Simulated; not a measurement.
# Geometry relaxation of CH$_{6}$OSi

CH$_{6}$OSi, computed with RKS PBE0-D4/def2-TZVP.

Figures and captions count atoms from 1; the log counts them from 0 in places.

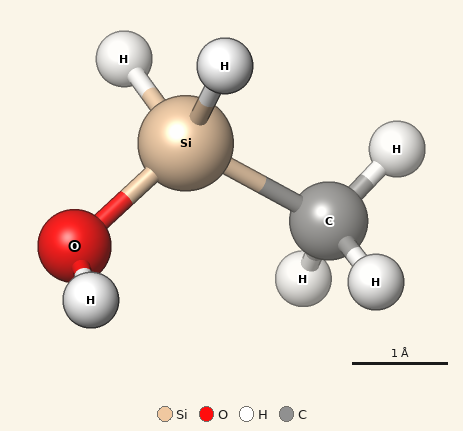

Figure 1. The starting structure (ball-and-stick view, seen at a tilt). Bond lengths as drawn: C–H 1.09 Å, C–Si 1.86 Å, H–O 0.96 Å, H–Si 1.48 to 1.49 Å and O–Si 1.65 Å.

Input:
```yaml
crystal:
  periodic: [false, false, false]
  atoms:
    - {symbol: Si, position_ang: [-0.849751, -0.750244, 1.061814]}
    - {symbol: O, position_ang: [-0.389489, -2.161857, 0.339403]}
    - {symbol: H, position_ang: [-1.524569, 0.025153, -0.009333]}
    - {symbol: H, position_ang: [-1.827728, -1.020667, 2.155712]}
    - {symbol: C, position_ang: [0.589030, 0.205992, 1.757020]}
    - {symbol: H, position_ang: [-0.069757, -2.867210, 0.902296]}
    - {symbol: H, position_ang: [0.243996, 1.157856, 2.171162]}
    - {symbol: H, position_ang: [1.084351, -0.346518, 2.559823]}
    - {symbol: H, position_ang: [1.328056, 0.420499, 0.981856]}
basis:
  gaussian: {orbitals: def2-TZVP}
hamiltonian: {xc: pbe0, dispersion: d4}
relax: {f_tol: 0.005, max_steps: 200}
```

Hardware: 8 threads of Intel Xeon @ 2.50GHz, 31 GiB of memory available, shared host.

Launch command:
```bash
dft run in.yaml --threads 8 --pin off --events-out ev --progress --plain --max-ram 19148MiB
```

Output:
```
Functional definition: PBE0
  name "PBE0"
  cite "Adamo & Barone, J. Chem. Phys. 110, 6158 (1999) doi:10.1063/1.478522"
  cite "Perdew, Burke & Ernzerhof, Phys. Rev. Lett. 77, 3865 (1996) doi:10.1103/PhysRevLett.77.3865"
  parent pbe
  parameter a = 0.25
  parameter kappa = 0.804
  parameter beta = 0.06672455060314922
  exchange = (1 - a)*pbe_x(kappa = kappa, mu = beta*pi^2/3) + a*exact_x
  correlation = pbe_c(beta = beta)
863 factors; their error is unknown
mean field evaluation 1: about -11047.2310 eV, gradient 6.7e1 eV
mean field evaluation 2: about -11039.9850 eV, gradient 8.9e1 eV
mean field evaluation 4: about -11055.4876 eV, gradient 4.0e0 eV
mean field evaluation 8: about -11055.5558 eV, gradient 3.7e-2 eV
mean field -11055.55584883 eV, -406.2841837198 hartree, gradient 1.1e-5 eV, S^2 0.000000; 0 other end points of the search recorded, 0 dependent functions left out
the calculation of the forces begins
reference -11055.55587755 eV, -406.2841847751 hartree; 17, 17 occupied and 118, 118 virtual orbitals, 863 factors
relax step   1: F+E_penalty+E_count = -11055.66515534 eV  Δ(F+E_penalty+E_count) = +0.000e0 eV  max|allowed force component| = 5.400e-2 eV/Å  Δτ_max = 0.0000 Å  (24 SCF iters, accepted)
these checks for a lower state are left out or cut short: starts, cluster_reference, orbital_swaps, neighbouring_geometries, increment
863 factors; their error is unknown
mean field evaluation 16: about -11055.5224 eV, gradient 3.2e-1 eV
mean field -11055.55593263 eV, -406.2841867990 hartree, gradient 9.4e-6 eV, S^2 0.000000; 0 other end points of the search recorded, 0 dependent functions left out
the calculation of the forces begins
reference -11055.55596135 eV, -406.2841878546 hartree; 17, 17 occupied and 118, 118 virtual orbitals, 863 factors
relax step   2: F+E_penalty+E_count = -11055.66525899 eV  Δ(F+E_penalty+E_count) = -1.037e-4 eV  max|allowed force component| = 7.904e-3 eV/Å  Δτ_max = 0.0039 Å  (30 SCF iters, accepted)
these checks for a lower state are left out or cut short: starts, cluster_reference, orbital_swaps, neighbouring_geometries, increment
863 factors; their error is unknown
mean field -11055.55595359 eV, -406.2841875695 hartree, gradient 1.2e-5 eV, S^2 0.000000; 0 other end points of the search recorded, 0 dependent functions left out
the calculation of the forces begins
reference -11055.55598232 eV, -406.2841886251 hartree; 17, 17 occupied and 118, 118 virtual orbitals, 863 factors
relax step   3: F+E_penalty+E_count = -11055.66527167 eV  Δ(F+E_penalty+E_count) = -1.268e-5 eV  max|allowed force component| = 3.710e-3 eV/Å  Δτ_max = 0.0014 Å  (20 SCF iters, accepted)
863 factors; their error is unknown
mean field evaluation 32: about -11039.9665 eV, gradient 8.9e1 eV
```

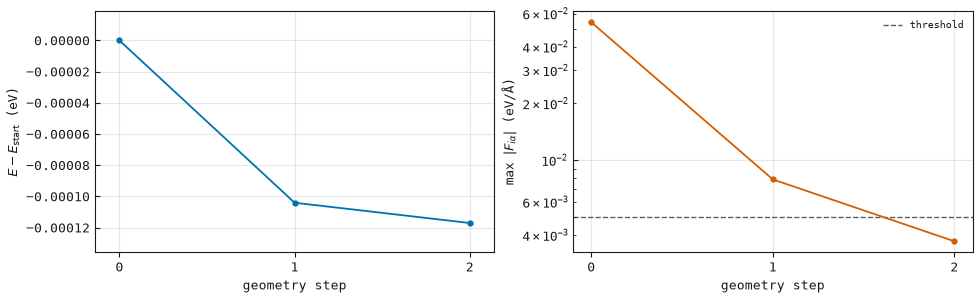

Figure 2. Progress of the relaxation, step by step (the first geometry is step 0 here and step 1 in the log). The largest moves after the best rigid fit, 0.004 Å, are those of H3, H7 and H8. Largest moves by element: H 0.004 Å, Si 0.003 Å, O 0.001 Å, C 0.001 Å. Over 2 geometry steps the energy falls by next to nothing (0.0 eV). The largest force component goes from 0.054 to 0.0037 eV/Å. (Atoms are counted from 1 in the order of the input.)

```
mean field -11055.55595359 eV, -406.2841875695 hartree, gradient 1.4e-5 eV, S^2 0.000000; 1 other end points of the search recorded, 0 dependent functions left out
the calculation of the forces begins
reference -11055.55598232 eV, -406.2841886251 hartree; 17, 17 occupied and 118, 118 virtual orbitals, 863 factors
Total energy: -11055.66530040 eV, -406.2882059906 hartree
Atom 0 at    -0.851837    -0.749600     1.060334 Å, force    -0.001983     0.001592     0.001443 eV/Å
Atom 1 at    -0.389127    -2.162142     0.340706 Å, force     0.001127    -0.003710    -0.001628 eV/Å
Atom 2 at    -1.521831     0.026192    -0.012058 Å, force     0.000096    -0.000546     0.000188 eV/Å
Atom 3 at    -1.827148    -1.020813     2.156631 Å, force    -0.000940     0.000683    -0.000989 eV/Å
Atom 4 at     0.588223     0.205488     1.756659 Å, force     0.000864     0.001235     0.001394 eV/Å
Atom 5 at    -0.069913    -2.866559     0.905076 Å, force    -0.000132     0.000465     0.000071 eV/Å
Atom 6 at     0.243513     1.155877     2.174546 Å, force     0.000343     0.000157     0.000955 eV/Å
Atom 7 at     1.086191    -0.348134     2.557048 Å, force     0.000752    -0.000331    -0.000523 eV/Å
Atom 8 at     1.326067     0.422693     0.980811 Å, force    -0.000129     0.000456    -0.000911 eV/Å
Dipole moment:     0.195529    -0.040158     0.294875 e Å
```

Trajectory as extended XYZ (Å, eV, eV/Å), 3 frames, from step=1 to step=3:
```
9
Properties=species:S:1:pos:R:3:forces:R:3 step=1 energy=-11055.66516
Si   -0.8498   -0.7502    1.0618   -0.0540   0.0207  -0.0325
O    -0.3895   -2.1619    0.3394    0.0111  -0.0093   0.0045
H    -1.5246    0.0252   -0.0093    0.0180  -0.0045   0.0090
H    -1.8277   -1.0207    2.1557    0.0083  -0.0052   0.0110
C     0.5890    0.2060    1.7570    0.0039  -0.0034   0.0090
H    -0.0698   -2.8672    0.9023    0.0011  -0.0022  -0.0007
H     0.2440    1.1579    2.1712   -0.0005  -0.0016   0.0040
H     1.0844   -0.3465    2.5598    0.0061   0.0056   0.0000
H     1.3281    0.4205    0.9819    0.0060  -0.0002  -0.0044
9
Properties=species:S:1:pos:R:3:forces:R:3 step=2 energy=-11055.66526
Si   -0.8518   -0.7495    1.0604   -0.0079   0.0027  -0.0017
O    -0.3891   -2.1618    0.3404    0.0017  -0.0068  -0.0032
H    -1.5222    0.0266   -0.0121    0.0023  -0.0042   0.0060
H    -1.8260   -1.0211    2.1575   -0.0034   0.0010  -0.0028
C     0.5880    0.2053    1.7567    0.0038   0.0033   0.0022
H    -0.0696   -2.8662    0.9046   -0.0004   0.0008  -0.0003
H     0.2433    1.1562    2.1733    0.0011   0.0013   0.0023
H     1.0851   -0.3479    2.5580    0.0006   0.0004  -0.0009
H     1.3264    0.4214    0.9811    0.0021   0.0015  -0.0017
9
Properties=species:S:1:pos:R:3:forces:R:3 step=3 energy=-11055.66527
Si   -0.8518   -0.7496    1.0603   -0.0020   0.0016   0.0014
O    -0.3891   -2.1621    0.3407    0.0011  -0.0037  -0.0016
H    -1.5218    0.0262   -0.0121    0.0001  -0.0005   0.0002
H    -1.8271   -1.0208    2.1566   -0.0009   0.0007  -0.0010
C     0.5882    0.2055    1.7567    0.0009   0.0012   0.0014
H    -0.0699   -2.8666    0.9051   -0.0001   0.0005   0.0001
H     0.2435    1.1559    2.1745    0.0003   0.0002   0.0010
H     1.0862   -0.3481    2.5570    0.0008  -0.0003  -0.0005
H     1.3261    0.4227    0.9808   -0.0001   0.0005  -0.0009
```

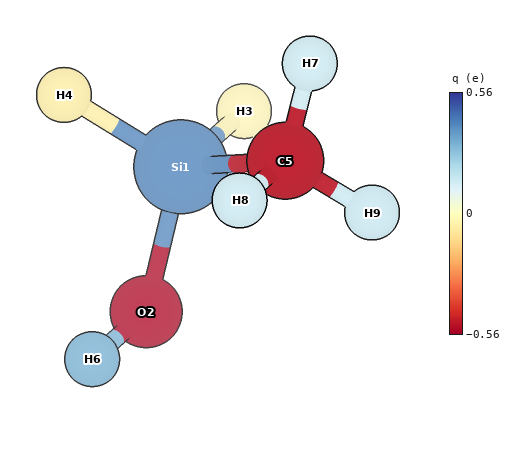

Figure 3. Mulliken charges, as the colour of each atom (ball-and-stick view, seen at a tilt; atoms are numbered from 1 in the order of the input; Mulliken charges depend strongly on the basis). By element: Si +0.41, O −0.53, H −0.06 to +0.32 and C −0.50 e.

Results in brief:

```json
{"quantity": "outcome", "value": "converged"}
{"quantity": "total energy", "value": "−11055.6653 eV"}
{"quantity": "mean-field energy", "value": "−11055.5560 eV"}
{"quantity": "dispersion energy", "value": "−0.1093 eV"}
{"quantity": "SCF solution under orbital rotations", "value": "stable"}
{"quantity": "largest force (length of the vector) at the end", "value": "0.004 eV/Å"}
{"quantity": "dipole moment", "value": "1.71 D"}
{"quantity": "wall time", "value": "3 s (CPU time 17 s)"}
{"quantity": "peak memory", "value": "0.63 GiB"}
```
